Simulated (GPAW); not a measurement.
# X-ray absorption near the Ti K edge of Ti₃AlN beside the emission into the same level

Ti₃AlN in the cubic space group Pm3̄m, a = 4.117 Å. Nearest to the absorbing atom are two N at 2.06 Å. The Ti K edge was computed with LDA in GPAW, from dipole transitions into the empty bands. The core level stays filled, so the final states are those of the ground state. Each line is drawn as a Gaussian of 0.94 eV full width that widens to 3.5 eV at 25 eV.

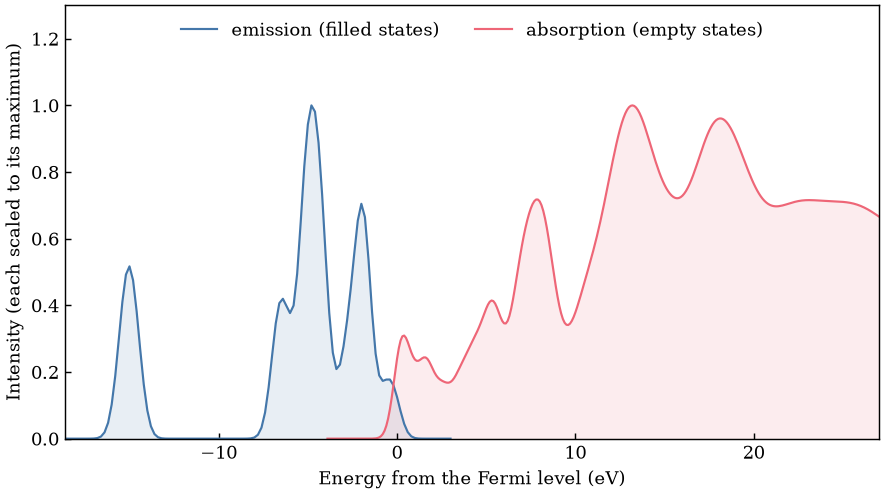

The emission is strongest 4.7 eV below the Fermi level, the absorption 13.2 eV above it. There is no gap on the mesh used, so the filled and empty parts meet. Both parts show the p character at the Ti atom: emission that of the filled bands, absorption that of the empty ones. Such bands belong to the neighbours as well. Quadrupole transitions into the 3d states, which add to the pre-edge, are left out. The missing core hole would change the absorption, in the first few eV most of all. The run says nothing on whether this crystal structure is the stable one.

Measured cost of the runs behind these results (GPAW, LDA, Ti3AlN, 5 atoms, cutoff 500 eV), all on 4 MPI ranks of Arm Neoverse V2, shared host:

| run | k-mesh | spectrum's k-mesh | empty bands | wall time |
| --- | --- | --- | --- | --- |
| SCF | 6×6×6 | – | – | 19 s |
| core-level spectrum | 8×8×8 | 6×6×6 | 60 | 76 s |
